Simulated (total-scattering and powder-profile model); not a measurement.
# Preferred orientation in the powder pattern of NaClO₄

NaClO₄ in the tetragonal space group I4̄2m, with a = 4.925 Å and c = 6.306 Å (computed by DFT). The lines were simulated for Cu Kα₁ and Kα₂ radiation, once for crystallites that point in all directions alike and once for a sample with a preferred orientation. Lines that stand closer than their width are drawn as one, and each pattern is scaled to its own strongest.

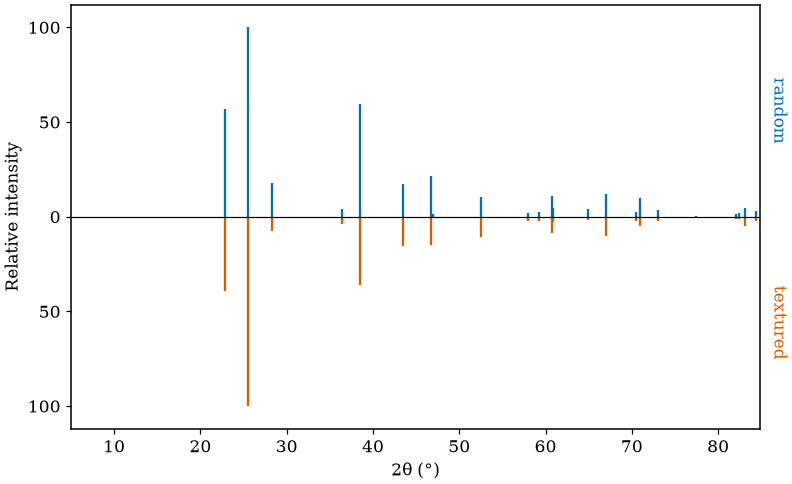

(112) at 38.5° changes most, from 60 % to 36 % of the strongest peak. The texture follows the March–Dollase function with parameter 1.2, over 1: crystallites lie mostly with (001) planes standing on the sample's surface, as needles do, and reflections of planes near to (001) lose. All lines stay in place. Only the intensities mislead, for instance when they are used to find atomic positions or phase fractions. The run says nothing on whether this crystal structure is the stable one.
